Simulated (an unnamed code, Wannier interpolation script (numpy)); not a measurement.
# Strain and the Hall conductivities of LaTe

How sensitive is the Hall response of LaTe to the lattice?

Calculated with the unnamed code; PBE, plane waves, spinors with spin–orbit coupling; Wannier interpolation.

**1. Starting point**

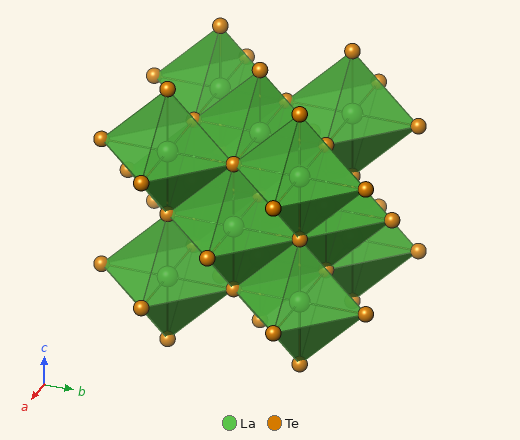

Start, viewed from a free direction; lanthanum green, tellurium orange. This picture shows the conventional cell, with its axes. Some periodic images of atoms are drawn too.

The cell is taken from the Crystallography Open Database. 

**2. Self-consistent run, the unnamed code**

A spin Hall current needs spin–orbit coupling here, so the states are spinors from the start. The run fixes the density and the energy scale for the windows of the Wannier step. A path through the zone is solved too, as a test for the model.

File input.yaml:

```yaml
crystal:
  lattice:
    - [0.0, 3.218, 3.218]
    - [3.218, 0.0, 3.218]
    - [3.218, 3.218, 0.0]
  atoms:
    - { symbol: La, position: [0.0, 0.0, 0.0] }
    - { symbol: Te, position: [0.5, 0.5, 0.5] }
kpoints:
  mp_grid: { grid: [6, 6, 6] }
  band_path:
    path:
      - [0.0, 0.0, 0.0]
      - [0.5, 0.0, 0.5]
      - [0.625, 0.25, 0.625]
      - [0.375, 0.375, 0.75]
      - [0.0, 0.0, 0.0]
      - [0.5, 0.5, 0.5]
    npoints: 15
scf:
  occupations: { method: fermi_dirac, width: 0.05 }
  n_extra_bands: 27
  max_iter: 120
hamiltonian:
  xc: pbe
magnetization:
  noncollinear: true
  spin_orbit: true
output:
  write_bands: true
  eigenvalues: true
checkpoint:
  write: ck
```

The run is started by

```console
$ dft run input.yaml --threads 2 --pin off --max-ram 5120MiB --backend cpu --events-out ev --progress --plain --runs-dir out
```

Numbers of over 12 decimals in the logs are rounded to 6 here.

Output:

```text
scf.n_extra_bands = 27 over 27 filled bands (N_el = 27.0): the run solves 54 bands
Engine: dft, aarch64-unknown-linux-gnu
Pseudopotentials: kind: paw_fr
Pseudopotential: La, paw_fr, valence charge 11, recommended cutoff 420 eV (normal), La.paw#standard-fr
Pseudopotential: Te, paw_fr, valence charge 16, recommended cutoff 420 eV (normal), Te.paw#standard-fr
Functional definition: PBE
[...]
k-point 0: bands = [... 23 lower, 9.5006, 9.5006, 9.5006, 11.5105, 11.5105, 11.5105, 11.5105, 11.6044, ... 23 higher]
  k-point 1: bands = [... 23 lower, 8.6366, 8.8795, 8.8795, 11.5893, 11.5893, 11.8406, 11.8406, 11.8813, ... 23 higher]
  k-point 2: bands = [... 23 lower, 7.7781, 8.1105, 8.1105, 11.9285, 11.9285, 12.4393, 12.4393, 12.4685, ... 23 higher]
  k-point 15: bands = [... 23 lower, 8.0086, 8.3346, 8.3346, 11.1730, 11.1730, 12.5132, 12.5132, 12.7048, ... 23 higher]
[key lines of the parts left out:]
SCF converged after 7 iterations
Magnetization: |M| = 0.0000 μB,  M = (+0.0000, +0.0000, +0.0000) μB
Free energy (F): -13241.269871 eV
Fermi energy:    11.619611 eV
```

Wall time 24 s (2 threads of Arm Neoverse V1, shared host); peak memory 0.6 GiB.

Read from the output:

| Item | Value |
| --- | --- |
| Fermi energy | 11.62 eV |

The run, held to time reversal, converged; its Fermi energy lies at 11.62 eV on this program's zero.

**3. Overlaps and projections**

The dense sums are done on a tight-binding model made from this coarse mesh. The frozen window covers the Fermi energy, where the model has to be best; the outer window reaches high to give the trial orbitals states to project on.

Trial orbitals: La 6s, La 5d, La 4f, Te 5s and Te 5p (34 spinor functions). The windows are counted from the Fermi energy of the run before: outer to 11.4 eV above it, frozen to 1.6 eV.

input.yaml, the sections that differ from step 2:

```yaml
kpoints:
  mp_grid: { grid: [6, 6, 6] }
checkpoint:
  read: ck
output:
  wannier:
    kmesh: [4, 4, 4]
    projections:
      - { species: La, l: s, shell: 6 }
      - { species: La, l: d, shell: 5 }
      - { species: La, l: f, shell: 4 }
      - { species: Te, l: s, shell: 5 }
      - { species: Te, l: p, shell: 5 }
    seedname: w
    disentanglement: { window: [-0.91, 22.98], frozen_window: [-0.91, 13.18] }
# crystal, scf, hamiltonian, magnetization: as in step 2
```

Output:

```text
La: projections on atomic orbitals take those of the free atom [Kr 4d10] 4f0 5s2 5p6 5d1 6s2, of charge +0.00 (hamiltonian.pseudopotentials.projection_atoms); the dataset's partial waves leave at most 8.5e-6 of an orbital's norm unspanned inside its sphere
[...]
Crystal: 2 atoms, lattice volume = 66.648 Å³
Basis set: ecut = 420 eV, 1291 PW (Γ)
[...]
k-point 0: bands = [... 23 lower, 9.5006, 9.5006, 9.5006, 11.5105, 11.5105, 11.5105, 11.5105, 11.6045, ... 23 higher]
  k-point 1: bands = [... 23 lower, 8.6366, 8.8795, 8.8795, 11.5893, 11.5893, 11.8406, 11.8406, 11.8813, ... 23 higher]
  k-point 2: bands = [... 23 lower, 7.7781, 8.1105, 8.1105, 11.9286, 11.9286, 12.4394, 12.4394, 12.4686, ... 23 higher]
  k-point 15: bands = [... 23 lower, 8.0086, 8.3346, 8.3346, 11.1731, 11.1731, 12.5132, 12.5132, 12.7049, ... 23 higher]
[key lines of the parts left out:]
SCF converged after 3 iterations
Magnetization: |M| = 0.0000 μB,  M = (+0.0000, +0.0000, +0.0000) μB
Free energy (F): -13241.269871 eV
Fermi energy:    11.619639 eV
```

It took 23 s on 2 threads; peak memory 0.69 GiB.

The run wrote the overlaps, projections and energies for the next step.

**4. Berry-phase sums**

Now the model is summed over the zone. Several meshes show the convergence; the finer ones use the symmetry of the state to skip equivalent points.

A script picks the subspace from the projections, lowers the spread by a short descent, and takes spin and orbital operators from the orthonormalised projections. Pairs of states closer than 0.02 eV are damped in the spin and orbital sums (the key broadening serves the optics alone). Meshes are rounded to multiples of the Wannier mesh, and the results are averaged over the point group, which imposes its zeros and equalities. The tops of the windows are set anew from the energies on the Wannier mesh. 

File berry.in:

```
seed = w
model = projections
fermi_energy = 11.61961
temperature = 100
threads = 2
electrons = 9
meshes = 20 20 20  44 44 44  68 68 68
reduce_mesh = true
outer_window = -0.91 21.94
frozen_window = -0.91 13.43
subspace_iterations = 15
spread_steps = 150
start = atomic
broadening = 0.1
bands_file = bands.tsv
path = 0 0 0  0.5 0 0.5  0.625 0.25 0.625  0.375 0.375 0.75  0 0 0  0.5 0.5 0.5
check_window = 1.5
```

The run is started by

```console
$ python berry.py berry.in
```

Output:

```text
Wannier interpolation of Berry-phase quantities

 bands 66, functions 34, k-points 64 (4 4 4), neighbours 8
 states in the outer window: 36 to 46; frozen: 22 to 28
 subspace: Omega_I = 51.6962 A^2 after 15 iterations; least singular value of the projections 1.26e-05; spread descent 150 steps; share on the trial orbitals 0.9842
 total spread 71.8805 A^2
   n      centre (A)                     spread (A^2)
   1    0.0511   -0.0565   -0.0555     7.3511
   2   -0.0507    0.0564    0.0552     7.3515
   3   -0.0002    0.0000   -0.0006     2.4804
   4    0.0002    0.0000    0.0006     2.4804
   5    0.0004    0.0006   -0.0020     2.9792
   6   -0.0005   -0.0006    0.0020     2.9792
[...]
sums are averaged over 96 operations of the point group (48 with time reversal)
 Fermi level of the model for 9 electrons at 100 K: 11.5436 eV (-76 meV from the typed one)

 bands on the path within 1.5 eV of the Fermi level: miss against the run's own, r.m.s. 29.1 meV, largest 222 meV (1928 levels)
 model ready after 20 s

 anomalous Hall conductivity at the Fermi level (S/cm)
   mesh            T = 0: yz          zx          xy    |  T: yz          zx          xy       seconds   points summed
   20   20   20          0.0         0.0         0.0  |         0.0         0.0         0.0      12.6      8000
   44   44   44          0.0         0.0         0.0  |         0.0         0.0         0.0       4.8      3584
   68   68   68          0.0         0.0         0.0  |         0.0         0.0         0.0      14.3     10560
 mesh 20 20 20: spin Hall z:xy x:yz y:zx     -71.6     -71.6     -71.6; orbital     347.6     347.6     347.6; Nernst   0.000   0.000   0.000
 mesh 44 44 44: spin Hall z:xy x:yz y:zx     -65.0     -65.0     -65.0; orbital     342.2     342.2     342.2; Nernst   0.000   0.000   0.000
 mesh 68 68 68: spin Hall z:xy x:yz y:zx     -66.2     -66.2     -66.2; orbital     345.0     345.0     345.0; Nernst   0.000   0.000   0.000
 largest part removed by the averaging on the shifted mesh 20 20 20 (noise of model and mesh): ahc 1, shc 17, ohc 81

 at the Fermi level, T = 100 K: states below 9.003, density of states 1.260 /eV a cell
[...]
plasma energies xx yy zz (eV):    5.083    5.083    5.083
[...]
spin Hall conductivity ((hbar/e) S/cm); rows current, columns field
   x         0.0        0.0        0.0
             0.0        0.0      -66.2
             0.0       66.2        0.0
   y         0.0        0.0       66.2
             0.0        0.0        0.0
           -66.2        0.0        0.0
   z         0.0      -66.2        0.0
            66.2        0.0        0.0
             0.0        0.0        0.0
 orbital (atom-centred) Hall conductivity ((hbar/e) S/cm); rows current, columns field
   x         0.0        0.0        0.0
             0.0        0.0      345.0
             0.0     -345.0        0.0
   y         0.0        0.0     -345.0
             0.0        0.0        0.0
           345.0        0.0        0.0
   z         0.0      345.0        0.0
          -345.0        0.0        0.0
             0.0        0.0        0.0
[...]
done after 52 s
```

Run time: 52 s. Hardware: 2 threads; peak memory 0.34 GiB.

Counting electrons on the dense mesh moves the Fermi energy by -76 meV from the typed one; the mesh and smearing of the self-consistent run and the miss of the model all enter. All sums of the script use the moved value.

The model follows the run's bands within 1.5 eV of the Fermi energy to 29 meV r.m.s. and 222 meV at worst, inside the 50 and 400 meV that were set as limits.

On the meshes from coarse to fine the spin Hall component z:xy at 100 K reads -72, -65 and -66 (hbar/e) S/cm. The last step changes it by about 2 %, so at the Fermi energy the sum has settled for this model.

T = 100 K, mesh [68, 68, 68]. Table of spin Hall conductivity, z:xy = x:yz = y:zx by shift of the Fermi energy, zero at the neutral filling:

| shift of the Fermi energy (eV) | spin Hall conductivity, z:xy = x:yz = y:zx ((hbar/e) S/cm) |
| --- | --- |
| -1.50 | 15 |
| -1.25 | -1 |
| -1.00 | -8.9 |
| -0.75 | -13 |
| -0.50 | -17.2 |
| -0.25 | -25 |
| 0.00 | -66.2 |
| 0.25 | -90.5 |
| 0.50 | -145 |
| 0.75 | -347 |
| 1.00 | -523 |
| 1.25 | -1210 |
| 1.50 | 390 |

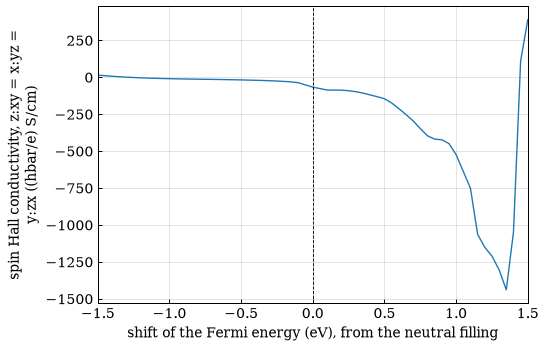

Spin Hall conductivity, z:xy = x:yz = y:zx against shift of the Fermi energy.

**5. The state with spin–orbit coupling, the unnamed code**

The cell is changed (volume strain +0.030, counted from the unstrained cell), and the chain is run anew.

The cell differs from the one that the last finished run ended in (a 4.551 → 4.596 Å, b 4.551 → 4.596 Å, c 4.551 → 4.596 Å).

input.yaml, the sections that differ from step 3:

```yaml
crystal:
  lattice:
    - [0.0, 3.24986346, 3.24986346]
    - [3.24986346, 0.0, 3.24986346]
    - [3.24986346, 3.24986346, 0.0]
  atoms:
    - { symbol: La, position: [0.0, 0.0, 0.0] }
    - { symbol: Te, position: [0.5, 0.5, 0.5] }
kpoints:
  mp_grid: { grid: [6, 6, 6] }
  band_path:
    path:
      - [0.0, 0.0, 0.0]
      - [0.5, 0.0, 0.5]
      - [0.625, 0.25, 0.625]
      - [0.375, 0.375, 0.75]
      - [0.0, 0.0, 0.0]
      - [0.5, 0.5, 0.5]
    npoints: 15
output:
  write_bands: true
  eigenvalues: true
checkpoint:
  write: ck
# scf, hamiltonian, magnetization: as in step 3
```

The run is started by

```console
$ dft run input.yaml --threads 2 --pin off --max-ram 5120MiB --backend cpu --events-out ev --progress --plain --runs-dir out
```

Output:

```text
[...]
Crystal: 2 atoms, lattice volume = 68.648 Å³
Basis set: ecut = 420 eV, 1363 PW (Γ)
Bands: 54, of which v1, the nominal top of the filled ones, is band 27 counted from 1 (26 counted from 0)
Symmetry: 48 space group operations + 48 with time reversal
[...]
k-points: 16 of 216
Projection manifold: j_resolved (fully-relativistic pseudo-atomic orbitals)
[...]
k-point 0: bands = [... 23 lower, 9.1054, 9.1054, 9.1054, 11.1436, 11.1436, 11.1436, 11.1436, 11.2377, ... 23 higher]
  k-point 1: bands = [... 23 lower, 8.2716, 8.5157, 8.5157, 11.2127, 11.2127, 11.4590, 11.4590, 11.5003, ... 23 higher]
  k-point 2: bands = [... 23 lower, 7.4464, 7.7776, 7.7776, 11.5306, 11.5306, 12.0081, 12.0081, 12.0386, ... 23 higher]
  k-point 15: bands = [... 23 lower, 7.6352, 7.9623, 7.9623, 10.8057, 10.8057, 12.0674, 12.0674, 12.2346, ... 23 higher]
[key lines of the parts left out:]
SCF converged after 8 iterations
Magnetization: |M| = 0.0000 μB,  M = (+0.0000, +0.0000, +0.0000) μB
Free energy (F): -13241.275723 eV
Fermi energy:    11.239376 eV
```

It took 25 s on 2 threads; peak memory 0.61 GiB; 49 s of CPU time.

Numbers from this step:

| Property | Result |
| --- | --- |
| Fermi energy | 11.24 eV |

The run, held to time reversal, converged; its Fermi energy lies at 11.24 eV on this program's zero.

**6. The Wannier set**

The Wannier step is made anew for this run.

Trial orbitals: La 6s, La 5d, La 4f, Te 5s and Te 5p (34 spinor functions). The windows are counted from the Fermi energy of the run before: outer to 11.2 eV above it, frozen to 1.4 eV.

input.yaml, the sections that differ from step 5:

```yaml
kpoints:
  mp_grid: { grid: [6, 6, 6] }
checkpoint:
  read: ck
output:
  wannier:
    kmesh: [4, 4, 4]
    projections:
      - { species: La, l: s, shell: 6 }
      - { species: La, l: d, shell: 5 }
      - { species: La, l: f, shell: 4 }
      - { species: Te, l: s, shell: 5 }
      - { species: Te, l: p, shell: 5 }
    seedname: w
    disentanglement: { window: [-1.23, 22.39], frozen_window: [-1.23, 12.67] }
# crystal, scf, hamiltonian, magnetization: as in step 5
```

Output:

```text
[...]
Crystal: 2 atoms, lattice volume = 68.648 Å³
Basis set: ecut = 420 eV, 1363 PW (Γ)
Bands: 54, of which v1, the nominal top of the filled ones, is band 27 counted from 1 (26 counted from 0)
Symmetry: 48 space group operations + 48 with time reversal
[...]
k-points: 16 of 216
Projection manifold: j_resolved (fully-relativistic pseudo-atomic orbitals)
[...]
k-point 0: bands = [... 23 lower, 9.1054, 9.1054, 9.1054, 11.1436, 11.1436, 11.1436, 11.1436, 11.2377, ... 23 higher]
  k-point 1: bands = [... 23 lower, 8.2716, 8.5157, 8.5157, 11.2127, 11.2127, 11.4590, 11.4590, 11.5003, ... 23 higher]
  k-point 2: bands = [... 23 lower, 7.4464, 7.7776, 7.7776, 11.5306, 11.5306, 12.0081, 12.0081, 12.0385, ... 23 higher]
  k-point 15: bands = [... 23 lower, 7.6352, 7.9623, 7.9623, 10.8057, 10.8057, 12.0674, 12.0674, 12.2346, ... 23 higher]
[key lines of the parts left out:]
SCF converged after 3 iterations
Magnetization: |M| = 0.0000 μB,  M = (+0.0000, +0.0000, +0.0000) μB
Free energy (F): -13241.275723 eV
Fermi energy:    11.239376 eV
```

It took 24 s on 2 threads; peak memory 0.7 GiB.

The run wrote the overlaps, projections and energies for the next step.

**7. Berry-phase sums**

The script again builds its own model from the overlaps and sums it.

File berry.in:

```
seed = w
model = projections
fermi_energy = 11.23938
temperature = 100
threads = 2
electrons = 9
meshes = 20 20 20  44 44 44  68 68 68
reduce_mesh = true
outer_window = -1.23 21.43
frozen_window = -1.23 12.92
subspace_iterations = 15
spread_steps = 150
start = atomic
broadening = 0.2
bands_file = bands.tsv
path = 0 0 0  0.5 0 0.5  0.625 0.25 0.625  0.375 0.375 0.75  0 0 0  0.5 0.5 0.5
check_window = 1.5
```

The run is started by

```console
$ python berry.py berry.in
```

Output:

```text
Wannier interpolation of Berry-phase quantities

 bands 66, functions 34, k-points 64 (4 4 4), neighbours 8
 states in the outer window: 36 to 46; frozen: 22 to 28
 subspace: Omega_I = 52.3877 A^2 after 15 iterations; least singular value of the projections 2.71e-05; spread descent 102 steps; share on the trial orbitals 0.9888
 total spread 69.5214 A^2
   n      centre (A)                     spread (A^2)
   1    0.0365    0.0175    0.0180     6.5978
   2   -0.0366   -0.0177   -0.0181     6.5991
   3   -0.0003    0.0000    0.0000     2.5233
   4    0.0003    0.0000    0.0000     2.5233
   5   -0.0025   -0.0004    0.0001     2.9702
   6    0.0025    0.0004   -0.0001     2.9702
[...]
sums are averaged over 96 operations of the point group (48 with time reversal)
 Fermi level of the model for 9 electrons at 100 K: 11.1644 eV (-75 meV from the typed one)

 bands on the path within 1.5 eV of the Fermi level: miss against the run's own, r.m.s. 27.0 meV, largest 207 meV (2246 levels)
 model ready after 13 s

 anomalous Hall conductivity at the Fermi level (S/cm)
   mesh            T = 0: yz          zx          xy    |  T: yz          zx          xy       seconds   points summed
   20   20   20          0.0         0.0         0.0  |         0.0         0.0         0.0      11.1      8000
   44   44   44          0.0         0.0         0.0  |         0.0         0.0         0.0       4.9      3584
   68   68   68          0.0         0.0         0.0  |         0.0         0.0         0.0      13.4     10560
 mesh 20 20 20: spin Hall z:xy x:yz y:zx     -77.9     -77.9     -77.9; orbital     337.8     337.8     337.8; Nernst   0.000   0.000   0.000
 mesh 44 44 44: spin Hall z:xy x:yz y:zx     -76.2     -76.2     -76.2; orbital     331.8     331.8     331.8; Nernst   0.000   0.000   0.000
 mesh 68 68 68: spin Hall z:xy x:yz y:zx     -76.6     -76.6     -76.6; orbital     333.6     333.6     333.6; Nernst   0.000   0.000   0.000
 largest part removed by the averaging on the shifted mesh 20 20 20 (noise of model and mesh): ahc 0, shc 12, ohc 56

 at the Fermi level, T = 100 K: states below 9.002, density of states 1.291 /eV a cell
[...]
plasma energies xx yy zz (eV):    4.937    4.937    4.937
[...]
spin Hall conductivity ((hbar/e) S/cm); rows current, columns field
   x         0.0        0.0        0.0
             0.0        0.0      -76.6
             0.0       76.6        0.0
   y         0.0        0.0       76.6
             0.0        0.0        0.0
           -76.6        0.0        0.0
   z         0.0      -76.6        0.0
            76.6        0.0        0.0
             0.0        0.0        0.0
 orbital (atom-centred) Hall conductivity ((hbar/e) S/cm); rows current, columns field
   x         0.0        0.0        0.0
             0.0        0.0      333.6
             0.0     -333.6        0.0
   y         0.0        0.0     -333.6
             0.0        0.0        0.0
           333.6        0.0        0.0
   z         0.0      333.6        0.0
          -333.6        0.0        0.0
             0.0        0.0        0.0
[...]
done after 43 s
```

Wall time 43 s (2 threads); peak memory 0.34 GiB; 75 s of CPU time.

Counting electrons on the dense mesh moves the Fermi energy by -75 meV from the typed one; the mesh and smearing of the self-consistent run and the miss of the model all enter. All sums of the script use the moved value.

The model follows the run's bands within 1.5 eV of the Fermi energy to 27 meV r.m.s. and 207 meV at worst, inside the 50 and 400 meV that were set as limits.

On the meshes from coarse to fine the spin Hall component z:xy at 100 K reads -78, -76 and -77 (hbar/e) S/cm. The last step changes it by under 1 %, so at the Fermi energy the sum has settled for this model.

**8. Self-consistent run, the unnamed code**

The cell is changed (volume strain -0.060, counted from the unstrained cell), and the chain is run anew.

The cell differs from the one that the last finished run ended in (a 4.596 → 4.458 Å, b 4.596 → 4.458 Å, c 4.596 → 4.458 Å).

input.yaml, the sections that differ from step 6:

```yaml
crystal:
  lattice:
    - [0.0, 3.1523081, 3.1523081]
    - [3.1523081, 0.0, 3.1523081]
    - [3.1523081, 3.1523081, 0.0]
  atoms:
    - { symbol: La, position: [0.0, 0.0, 0.0] }
    - { symbol: Te, position: [0.5, 0.5, 0.5] }
kpoints:
  mp_grid: { grid: [6, 6, 6] }
  band_path:
    path:
      - [0.0, 0.0, 0.0]
      - [0.5, 0.0, 0.5]
      - [0.625, 0.25, 0.625]
      - [0.375, 0.375, 0.75]
      - [0.0, 0.0, 0.0]
      - [0.5, 0.5, 0.5]
    npoints: 15
output:
  write_bands: true
  eigenvalues: true
checkpoint:
  write: ck
# scf, hamiltonian, magnetization: as in step 6
```

The run is started by

```console
$ dft run input.yaml --threads 2 --pin off --max-ram 5120MiB --backend cpu --events-out ev --progress --plain --runs-dir out
```

Output:

```text
[...]
Crystal: 2 atoms, lattice volume = 62.649 Å³
Basis set: ecut = 420 eV, 1243 PW (Γ)
Bands: 54, of which v1, the nominal top of the filled ones, is band 27 counted from 1 (26 counted from 0)
Symmetry: 48 space group operations + 48 with time reversal
[...]
k-points: 16 of 216
Projection manifold: j_resolved (fully-relativistic pseudo-atomic orbitals)
[...]
k-point 0: bands = [... 23 lower, 10.3680, 10.3680, 10.3680, 12.3063, 12.3063, 12.3063, 12.3063, 12.4005, ... 23 higher]
  k-point 1: bands = [... 23 lower, 9.4368, 9.6760, 9.6760, 12.4063, 12.4063, 12.6674, 12.6674, 12.7072, ... 23 higher]
  k-point 2: bands = [... 23 lower, 8.5042, 8.8392, 8.8392, 12.7915, 12.7915, 13.3681, 13.3681, 13.3943, ... 23 higher]
  k-point 15: bands = [... 23 lower, 8.8451, 9.1569, 9.1569, 11.9752, 11.9752, 13.4788, 13.4788, 13.7303, ... 23 higher]
[key lines of the parts left out:]
SCF converged after 8 iterations
Magnetization: |M| = 0.0000 μB,  M = (+0.0000, +0.0000, +0.0000) μB
Free energy (F): -13241.185595 eV
Fermi energy:    12.443536 eV
```

Wall time 22 s (2 threads); peak memory 0.59 GiB; 44 s of CPU time.

Numbers from this step:

- Fermi energy: 12.44 eV

The run, held to time reversal, converged; its Fermi energy lies at 12.44 eV on this program's zero.

(Part 1 of 2 ends here.)

[Logs and program files are shortened in this print: banners, set-up blocks, solver, clock and traceback lines can be left out without a mark of their own.]

[Logs are printed without paths, hosts, clocks, repeated set-up lines and the standing remarks that a program may print on its own settings, such as how far it seeks lower states.]

[Hosts, paths, dates, database ids (printed as entryN), source tags and the programs' standing remarks are cut or masked in the printed files.]

[Where a cell is said to come from a database of computed structures, the database is the Materials Project.]

[Lattice constants of own cells that a recipe calls measured were typed without a cited source.]
